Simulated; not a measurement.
# GaP: band edges against volume, part 2 of 4

How does the volume move the gap of GaP? The cell was relaxed beforehand at this level; its volume lies 3.3 % under that of the starting entry.

DFT LDA, scalar-relativistic, plane waves, PAW.

So far. Step 4 (Bands over the whole zone, band mesh 12×12×8, V/V0 1.06): The path shows a direct gap of 1.13 eV (valence top at Γ, conduction bottom at Γ).

### Step 5. Effective masses, V/V0 1.06

The curvature is taken from levels at small steps around each extremum, in 13 directions and at two step lengths.

input.yaml

```yaml
crystal:
  lattice:
    - [3.8747254844, -2.912e-07, 0.0]
    - [-1.93736249, 3.3556108478, 0.0]
    - [0.0, 0.0, 6.3839222414]
  atoms:
    - { symbol: Ga, position: [0.6666666667, 0.3333333333, 0.4998786915] }
    - { symbol: Ga, position: [0.3333333333, 0.6666666667, -0.0001213085] }
    - { symbol: P, position: [0.6666666667, 0.3333333333, 0.8741213085] }
    - { symbol: P, position: [0.3333333333, 0.6666666667, 0.3741213085] }
kpoints:
  mp_grid: { grid: [9, 9, 4] }
hamiltonian:
  xc: lda
scf:
  occupations: { method: gaussian, width: 0.01 }
  n_extra_bands: 10
output:
  eigenvalues: true
  eigenstates:
    kpoints:
      - [0.0, 0.0, 0.0]
      - [0.004933454, -0.002466727, 0.0]
      - [0.0, 0.004272496, 0.0]
      - [0.0, 0.0, 0.008128262]
      - [0.003488478, 0.001276872, 0.0]
      - [0.003488479, -0.00476535, 0.0]
      - [0.003488479, -0.001744239, 0.005747549]
      - [0.003488479, -0.001744239, -0.005747549]
      [... 204 more points cut here ...]
checkpoint:
  read: start.run
  write: ck
  compress: false
  write_wavefunctions: false
  write_every: 100000
```

The run is started by

```console
> dft run input.yaml --threads 4 --pin off --max-ram 8192MiB --backend cpu --events-out ev --progress --plain --runs-dir out
```

Numbers of over 12 decimals in the logs are rounded to 6 here.

The log of the run:

```text
[...]
Crystal: 4 atoms, lattice volume = 83.004 Å³
Basis set: ecut = 420 eV, 1665 PW (Γ)
Bands: 28, of which v1, the nominal top of the filled ones, is band 18 counted from 1 (17 counted from 0)
Symmetry: 12 space group operations
[...]
k-points: 36 of 324 (time reversal used)
[...]
SCF iter   3: F=-8867.429326 eV  HF=-8867.429326 eV  |F-HF|=1.46e-10  |Δ(HF+E_count)|=  2.76e-10  Δρ=4.81e-7  dr2=9.96e-11  ethr=1.15e-12  ⟨swp⟩=1.0  Hψ=2537  notcnv=0
SCF 1 converged in 3 iterations: F = -8867.429326 eV  dr2 = 9.96e-11
[...]
SCF converged after 3 iterations
Free energy (F): -8867.429326 eV
[...]
Internal energy: -8867.429326 eV  (E = F + TS)
E sigma→0 (E₀):  -8867.429326 eV
Fermi energy:    7.185369 eV
[...]
--- Band table (eV; the first three rows and the last of 36) ---
  k-point 0: bands = [... 14 lower, 5.4081, 6.4550, 6.6222, 6.6222, 7.7484, 8.0450, 10.1800, 10.1800, ... 6 higher]
  k-point 1: bands = [... 14 lower, 5.5514, 5.5514, 6.3967, 6.3967, 7.9481, 8.9957, 10.3927, 10.3927, ... 6 higher]
  k-point 2: bands = [... 14 lower, 5.9355, 5.9355, 5.9355, 5.9355, 8.5103, 8.5103, 10.9447, 10.9447, ... 6 higher]
  k-point 35: bands = [... 14 lower, 2.7377, 2.7377, 4.9256, 4.9256, 8.9374, 8.9374, 11.3100, 11.3100, ... 6 higher]
```

Wall time 8.9 s (4 threads of Arm Neoverse V2, shared host); peak memory 0.49 GiB.

Numbers from this step:

```
gap                             : 1.126 eV
least direct gap at the extrema : 1.126 eV
```

Principal masses from central differences at 0.008 and 0.03 1/Å; none where several bands meet, where no mass tensor could be fitted or where the gap at the point is too small for a parabola; further search points (duplicates, points on the flank of a listed extremum, points without a mass tensor) are left out. Band extrema:

```
      band  point  k1    k2  k3  valleys in the zone  degeneracy  E - E_VBM (eV)  direct gap there (eV)  m1 (m_e)  m2 (m_e)  m3 (m_e)  DOS mass of one valley (m_e)  conductivity mass (m_e)  non-parabolicity (1/eV)
conduction      Γ   0     0   0                    1           1           1.126                  1.126     0.118     0.118      1.14                         0.251                    0.168                     0.43
conduction      M   0  -0.5   0                    3           1           1.399                  2.581     0.129      1.25      1.49                         0.623                    0.326                        -
   valence      Γ   0     0   0                    1           2               0                  1.126         -         -         -                             -                        -                        -
```

Cartesian directions of the cell. Directional masses, by row:

```
      band  point  branch from the edge  offset from the edge (eV)  m along 100 (m_e)  m along 010 (m_e)  m along 001 (m_e)  m along 110 (m_e)  m along 101 (m_e)  m along 011 (m_e)  m along 111 (m_e)
conduction      Γ                     1                          0              0.118              0.118               1.14              0.118              0.214              0.214              0.168
conduction      M                     1                          0              0.129               1.49               1.25              0.238              0.234               1.37              0.326
   valence      Γ                     1                          0              0.955              0.959              0.922              0.958              0.936               0.94              0.944
   valence      Γ                     2                          0             0.0879             0.0879              0.922             0.0879              0.161              0.161              0.126
```

Band alignment, in eV, zero at the valence-band maximum:

```
                    energy (eV)
      conduction Γ         1.13
conduction general         1.31
      conduction M         1.40
         valence Γ         0.00
         valence Γ         0.00
```

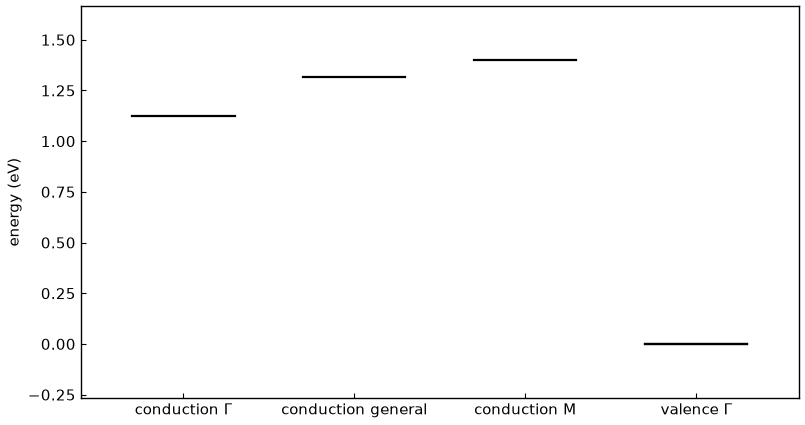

Band alignment.

At V/V0 = 1.06 the gap is 1.13 eV, from Γ to Γ.

### Step 6. Another volume, V/V0 1.03

The next volume of the series.

The cell differs from the one that the last finished run ended in (a 3.875 → 3.837 Å, b 3.875 → 3.837 Å, c 6.384 → 6.327 Å).

input.yaml

```yaml
crystal:
  lattice:
    - [3.8366114982, -2.883e-07, 0.0]
    - [-1.9183054994, 3.3226031661, 0.0]
    - [0.0, 0.0, 6.3271069874]
  atoms:
    - { symbol: Ga, position: [0.6666666667, 0.3333333333, 0.5001076863] }
    - { symbol: Ga, position: [0.3333333333, 0.6666666667, 0.0001076863] }
    - { symbol: P, position: [0.6666666667, 0.3333333333, 0.8738923137] }
    - { symbol: P, position: [0.3333333333, 0.6666666667, 0.3738923137] }
kpoints:
  mp_grid: { grid: [9, 9, 4] }
hamiltonian:
  xc: lda
scf:
  occupations: { method: gaussian, width: 0.02 }
output:
  forces: true
  stress: true
  eigenvalues: true
relax:
  adjacent_minimum: "off"
  f_tol: 0.001
  max_steps: 60
  cell: { stress_tol: 0.02, fix: [volume] }
```

The log of the run:

```text
[...]
Crystal: 4 atoms, lattice volume = 80.655 Å³
Basis set: ecut = 420 eV, 1581 PW (Γ)
Bands: 22, of which v1, the nominal top of the filled ones, is band 18 counted from 1 (17 counted from 0)
Symmetry: 12 space group operations
[...]
k-points: 36 of 324 (time reversal used)
[...]
--- Relaxed structure (3 steps of the walk, 3 accepted, 1 SCFs on fresh bases) ---
[...]
cell:  # Å, volume = 80.6550 Å³
    - [3.837222, -2.8836020560704064e-7, 0]
    - [-1.918611, 3.323131, 0]
    - [0, 0, 6.325095]
  atoms:
    - { symbol: Ga, position: [0.666667, 0.333333, 0.499988] }
    - { symbol: Ga, position: [0.333333, 0.666667, -1.1789583173442462e-5] }
    - { symbol: P, position: [0.666667, 0.333333, 0.874012] }
    - { symbol: P, position: [0.333333, 0.666667, 0.374012] }
[key lines of the parts left out:]
SCF converged after 5 iterations
Free energy (F): -8867.481733 eV
Fermi energy:    7.589572 eV
P = ⅓ Tr σ = -2.4909 GPa (-24.909 kbar)
```

It took 5.5 s on 4 threads; peak memory 0.37 GiB.

Little changed from the start: no atom moved by 0.005 Å and no cell edge by 0.1 %.

### Step 7. Bands over the whole zone, band mesh 12×12×8, V/V0 1.03

input.yaml

```yaml
crystal:
  lattice:
    - [3.8372215377, -2.884e-07, 0.0]
    - [-1.9186105191, 3.3231314758, 0.0]
    - [0.0, 0.0, 6.3250953869]
  atoms:
    - { symbol: Ga, position: [0.6666666667, 0.3333333333, 0.4999882104] }
    - { symbol: Ga, position: [0.3333333333, 0.6666666667, -1.17896e-05] }
    - { symbol: P, position: [0.6666666667, 0.3333333333, 0.8740117896] }
    - { symbol: P, position: [0.3333333333, 0.6666666667, 0.3740117896] }
kpoints:
  mp_grid: { grid: [9, 9, 4] }
  band_path:
    path:
      - [[0.0, 0.0, 0.0], [0.5, 0.0, 0.0], [0.33333333, 0.33333333, 0.0], [0.0, 0.0, 0.0], [0.0, 0.0, 0.5], [0.5, 0.0, 0.5], [0.33333333, 0.33333333, 0.5], [0.0, 0.0, 0.5]]
      - [[0.5, 0.0, 0.5], [0.5, 0.0, 0.0]]
      - [[0.33333333, 0.33333333, 0.5], [0.33333333, 0.33333333, 0.0]]
    npoints: 8
hamiltonian:
  xc: lda
scf:
  occupations: { method: gaussian, width: 0.01 }
  n_extra_bands: 10
output:
  eigenvalues: true
  boltztrap: { nscf_kmesh: [12, 12, 8] }
checkpoint:
  read: start.run
  write: ck
  compress: false
  write_wavefunctions: false
  write_every: 100000
```

The log of the run:

```text
[...]
Crystal: 4 atoms, lattice volume = 80.655 Å³
Basis set: ecut = 420 eV, 1581 PW (Γ)
Bands: 28, of which v1, the nominal top of the filled ones, is band 18 counted from 1 (17 counted from 0)
Symmetry: 12 space group operations
[...]
k-points: 36 of 324 (time reversal used)
[...]
--- Band table (eV; the first three rows and the last of 36) ---
  k-point 0: bands = [... 14 lower, 5.7254, 6.8035, 6.9871, 6.9871, 8.1918, 8.6411, 10.5286, 10.5286, ... 6 higher]
  k-point 1: bands = [... 14 lower, 5.8737, 5.8737, 6.7515, 6.7515, 8.3942, 9.5376, 10.7455, 10.7455, ... 6 higher]
  k-point 2: bands = [... 14 lower, 6.2718, 6.2718, 6.2718, 6.2718, 8.9705, 8.9705, 11.3091, 11.3091, ... 6 higher]
  k-point 35: bands = [... 14 lower, 2.9485, 2.9485, 5.2198, 5.2198, 9.3315, 9.3315, 11.6540, 11.6540, ... 6 higher]
[key lines of the parts left out:]
SCF converged after 3 iterations
Free energy (F): -8867.481733 eV
Fermi energy:    7.589487 eV
```

The job ended after 6 s (4 threads; peak memory 0.39 GiB).

### Step 8. Curvature at the band edges, V/V0 1.03

input.yaml, the sections that differ from step 7:

```yaml
kpoints:
  mp_grid: { grid: [9, 9, 4] }
output:
  eigenvalues: true
  eigenstates:
    kpoints:
      - [0.0, 0.0, 0.0]
      - [0.004885702, -0.002442851, 0.0]
      - [0.0, 0.004231142, 0.0]
      - [0.0, 0.0, 0.008053362]
      - [0.003454713, 0.001264513, 0.0]
      - [0.003454713, -0.004719226, 0.0]
      - [0.003454713, -0.001727356, 0.005694587]
      - [0.003454713, -0.001727356, -0.005694587]
      [... 204 more points cut here ...]
# crystal, hamiltonian, scf, checkpoint: as in step 7
```

The log of the run:

```text
[...]
Crystal: 4 atoms, lattice volume = 80.655 Å³
Basis set: ecut = 420 eV, 1581 PW (Γ)
Bands: 28, of which v1, the nominal top of the filled ones, is band 18 counted from 1 (17 counted from 0)
Symmetry: 12 space group operations
[...]
k-points: 36 of 324 (time reversal used)
[...]
--- Band table (eV; the first three rows and the last of 36) ---
  k-point 0: bands = [... 14 lower, 5.7254, 6.8035, 6.9871, 6.9871, 8.1918, 8.6411, 10.5286, 10.5286, ... 6 higher]
  k-point 1: bands = [... 14 lower, 5.8737, 5.8737, 6.7515, 6.7515, 8.3942, 9.5376, 10.7455, 10.7455, ... 6 higher]
  k-point 2: bands = [... 14 lower, 6.2718, 6.2718, 6.2718, 6.2718, 8.9705, 8.9705, 11.3091, 11.3091, ... 6 higher]
  k-point 35: bands = [... 14 lower, 2.9485, 2.9485, 5.2198, 5.2198, 9.3315, 9.3315, 11.6540, 11.6540, ... 6 higher]
[key lines of the parts left out:]
SCF converged after 3 iterations
Free energy (F): -8867.481733 eV
Fermi energy:    7.589487 eV
```

Elapsed: 8.7 s, on 4 threads; peak memory 0.48 GiB; 34 s of CPU time.

At V/V0 = 1.03 the gap is 1.20 eV, from Γ to Γ, against 1.13 eV (Γ to Γ) at 1.06.

### Step 9. Another volume, V/V0 0.97

The next volume of the series.

The cell differs from the one that the last finished run ended in (a 3.837 → 3.761 Å, b 3.837 → 3.761 Å, c 6.325 → 6.202 Å).

input.yaml

```yaml
crystal:
  lattice:
    - [3.7606189246, -2.826e-07, 0.0]
    - [-1.8803092176, 3.2567916639, 0.0]
    - [0.0, 0.0, 6.201784644]
  atoms:
    - { symbol: Ga, position: [0.6666666667, 0.3333333333, 0.5001076863] }
    - { symbol: Ga, position: [0.3333333333, 0.6666666667, 0.0001076863] }
    - { symbol: P, position: [0.6666666667, 0.3333333333, 0.8738923137] }
    - { symbol: P, position: [0.3333333333, 0.6666666667, 0.3738923137] }
kpoints:
  mp_grid: { grid: [9, 9, 4] }
hamiltonian:
  xc: lda
scf:
  occupations: { method: gaussian, width: 0.02 }
output:
  forces: true
  stress: true
  eigenvalues: true
  write_density: true
  write_potential: true
  elf: true
  volumetric_format: npy
relax:
  adjacent_minimum: "off"
  f_tol: 0.001
  max_steps: 60
  cell: { stress_tol: 0.02, fix: [volume] }
```

The log of the run:

```text
[...]
Crystal: 4 atoms, lattice volume = 75.957 Å³
Basis set: ecut = 420 eV, 1509 PW (Γ)
Bands: 22, of which v1, the nominal top of the filled ones, is band 18 counted from 1 (17 counted from 0)
Symmetry: 12 space group operations
[...]
k-points: 36 of 324 (time reversal used)
[...]
--- Relaxed structure (3 steps of the walk, 3 accepted, 1 SCFs on fresh bases) ---
[...]
cell:  # Å, volume = 75.9567 Å³
    - [3.759587, -2.8250009545493247e-7, 0]
    - [-1.879793, 3.255898, 0]
    - [0, 0, 6.205189]
  atoms:
    - { symbol: Ga, position: [0.666667, 0.333333, 0.500254] }
    - { symbol: Ga, position: [0.333333, 0.666667, 0.000254396] }
    - { symbol: P, position: [0.666667, 0.333333, 0.873746] }
    - { symbol: P, position: [0.333333, 0.666667, 0.373746] }
[key lines of the parts left out:]
SCF converged after 5 iterations
Free energy (F): -8867.479769 eV
Fermi energy:    8.446831 eV
P = ⅓ Tr σ = 2.9198 GPa (29.198 kbar)
```

It took 5.7 s on 4 threads; peak memory 0.37 GiB; 21 s of CPU time.

Little changed from the start: no atom moved by 0.005 Å and no cell edge by 0.1 %.

### Step 10. Bands over the whole zone, band mesh 12×12×8, V/V0 0.97

input.yaml

```yaml
crystal:
  lattice:
    - [3.7595873288, -2.825e-07, 0.0]
    - [-1.8797934198, 3.2558982757, 0.0]
    - [0.0, 0.0, 6.2051885349]
  atoms:
    - { symbol: Ga, position: [0.6666666667, 0.3333333333, 0.5002543962] }
    - { symbol: Ga, position: [0.3333333333, 0.6666666667, 0.0002543962] }
    - { symbol: P, position: [0.6666666667, 0.3333333333, 0.8737456038] }
    - { symbol: P, position: [0.3333333333, 0.6666666667, 0.3737456038] }
kpoints:
  mp_grid: { grid: [9, 9, 4] }
  band_path:
    path:
      - [[0.0, 0.0, 0.0], [0.5, 0.0, 0.0], [0.33333333, 0.33333333, 0.0], [0.0, 0.0, 0.0], [0.0, 0.0, 0.5], [0.5, 0.0, 0.5], [0.33333333, 0.33333333, 0.5], [0.0, 0.0, 0.5]]
      - [[0.5, 0.0, 0.5], [0.5, 0.0, 0.0]]
      - [[0.33333333, 0.33333333, 0.5], [0.33333333, 0.33333333, 0.0]]
    npoints: 8
hamiltonian:
  xc: lda
scf:
  occupations: { method: gaussian, width: 0.01 }
  n_extra_bands: 10
output:
  eigenvalues: true
  boltztrap: { nscf_kmesh: [12, 12, 8] }
checkpoint:
  read: start.run
  write: ck
  compress: false
  write_wavefunctions: false
  write_every: 100000
```

The log of the run:

```text
[...]
Crystal: 4 atoms, lattice volume = 75.957 Å³
Basis set: ecut = 420 eV, 1509 PW (Γ)
Bands: 28, of which v1, the nominal top of the filled ones, is band 18 counted from 1 (17 counted from 0)
Symmetry: 12 space group operations
[...]
k-points: 36 of 324 (time reversal used)
[...]
--- Band table (eV; the first three rows and the last of 36) ---
  k-point 0: bands = [... 14 lower, 6.4227, 7.5650, 7.7882, 7.7882, 9.1610, 9.9253, 11.2865, 11.2865, ... 6 higher]
  k-point 1: bands = [... 14 lower, 6.5818, 6.5818, 7.5304, 7.5304, 9.3677, 10.6953, 11.5121, 11.5121, ... 6 higher]
  k-point 2: bands = [... 14 lower, 7.0102, 7.0102, 7.0102, 7.0102, 9.9662, 9.9662, 12.0999, 12.0999, ... 6 higher]
  k-point 35: bands = [... 14 lower, 3.4091, 3.4091, 5.8625, 5.8625, 10.1805, 10.1805, 12.3958, 12.3958, ... 6 higher]
[key lines of the parts left out:]
SCF converged after 3 iterations
Free energy (F): -8867.479769 eV
Fermi energy:    8.446957 eV
```

Run time: 5.7 s. Hardware: 4 threads; peak memory 0.38 GiB; 22 s of CPU time.

The electronic bands at the labelled points (eV, zero at the Fermi level of the run; v1 is the highest filled band, c1 the lowest empty one):

```
    point     v4     v3     v2     v1    c1    c2    c3    c4
        Γ  -2.02  -0.88  -0.66  -0.66  0.71  1.48  2.84  2.84
        M  -5.26  -3.67  -3.44  -1.99  0.63  2.23  2.99  3.84
        K  -5.82  -4.11  -4.11  -3.84  1.17  4.52  4.52  6.08
        Γ  -2.02  -0.88  -0.66  -0.66  0.71  1.48  2.84  2.84
        A  -1.44  -1.44  -1.44  -1.44  1.52  1.52  3.65  3.65
        L  -3.05  -3.05  -2.98  -2.98  0.89  0.89  2.17  2.17
        H  -5.04  -5.04  -2.58  -2.58  1.73  1.73  3.95  3.95
        A  -1.44  -1.44  -1.44  -1.44  1.52  1.52  3.65  3.65
jump to L  -3.05  -3.05  -2.98  -2.98  0.89  0.89  2.17  2.17
        M  -5.26  -3.67  -3.44  -1.99  0.63  2.23  2.99  3.84
jump to H  -5.04  -5.04  -2.58  -2.58  1.73  1.73  3.95  3.95
        K  -5.82  -4.11  -4.11  -3.84  1.17  4.52  4.52  6.08
```

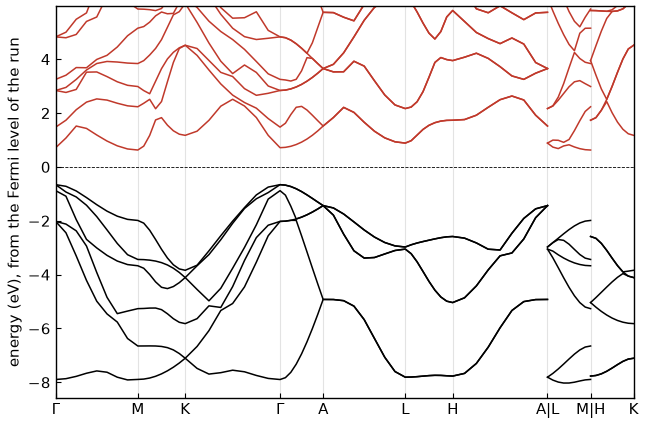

Electronic bands along the path; lines of filled and empty bands in two colours.

On this path the gap is indirect, 1.29 eV, with the valence top at Γ and the conduction bottom at M. The least direct gap is 1.37 eV.

### Step 11. Curvature at the band edges, V/V0 0.97

input.yaml, the sections that differ from step 10:

```yaml
kpoints:
  mp_grid: { grid: [9, 9, 4] }
output:
  eigenvalues: true
  eigenstates:
    kpoints:
      - [0.0, -0.5, 0.0]
      - [0.004786855, -0.502393427, 0.0]
      - [0.0, -0.495854462, 0.0]
      - [0.0, -0.5, 0.007900691]
      - [0.003384818, -0.49876107, 0.0]
      - [0.003384818, -0.504623747, 0.0]
      - [0.003384818, -0.501692409, 0.005586632]
      - [0.003384818, -0.501692409, -0.005586632]
      [... 204 more points cut here ...]
# crystal, hamiltonian, scf, checkpoint: as in step 10
```

The log of the run:

```text
[...]
Crystal: 4 atoms, lattice volume = 75.957 Å³
Basis set: ecut = 420 eV, 1509 PW (Γ)
Bands: 28, of which v1, the nominal top of the filled ones, is band 18 counted from 1 (17 counted from 0)
Symmetry: 12 space group operations
[...]
k-points: 36 of 324 (time reversal used)
[...]
--- Band table (eV; the first three rows and the last of 36) ---
  k-point 0: bands = [... 14 lower, 6.4227, 7.5650, 7.7882, 7.7882, 9.1610, 9.9253, 11.2865, 11.2865, ... 6 higher]
  k-point 1: bands = [... 14 lower, 6.5818, 6.5818, 7.5304, 7.5304, 9.3677, 10.6953, 11.5121, 11.5121, ... 6 higher]
  k-point 2: bands = [... 14 lower, 7.0102, 7.0102, 7.0102, 7.0102, 9.9662, 9.9662, 12.0999, 12.0999, ... 6 higher]
  k-point 35: bands = [... 14 lower, 3.4091, 3.4091, 5.8625, 5.8625, 10.1805, 10.1805, 12.3958, 12.3958, ... 6 higher]
[key lines of the parts left out:]
SCF converged after 3 iterations
Free energy (F): -8867.479769 eV
Fermi energy:    8.446957 eV
```

Wall time 8.3 s (4 threads); peak memory 0.47 GiB.

Principal masses from central differences at 0.008 and 0.03 1/Å; none where several bands meet, where no mass tensor could be fitted or where the gap at the point is too small for a parabola. Band extrema:

```
      band          point  k1      k2      k3  valleys in the zone  degeneracy  E - E_VBM (eV)  direct gap there (eV)  m1 (m_e)  m2 (m_e)  m3 (m_e)  DOS mass of one valley (m_e)  conductivity mass (m_e)  non-parabolicity (1/eV)
conduction              M   0    -0.5       0                    3           1           1.286                  2.615     0.124      1.17      1.36                         0.584                    0.312                        -
conduction  (0,0.42,0.35)   0  0.4195  0.3487                   12           1           1.314                  3.165     0.178     0.231      1.59                         0.403                    0.284                        -
conduction              Γ   0       0       0                    1           1           1.373                  1.373     0.126     0.126      1.17                         0.264                    0.179                        -
   valence              Γ   0       0       0                    1           2               0                  1.373         -         -         -                             -                        -                        -
```

At V/V0 = 0.97 the gap is 1.29 eV, from Γ to M, against 1.20 eV (Γ to Γ) at 1.03.

(Continued in part 3 of 4.)

[Launcher and loader lines and one remark on files are left out of these logs.]

[Logs are printed without paths, hosts, clocks, repeated set-up lines and the standing remarks that a program may print on its own settings, such as how far it seeks lower states.]

[Hosts, paths, dates, database ids (printed as entryN), source tags and the programs' standing remarks are cut or masked in the printed files.]
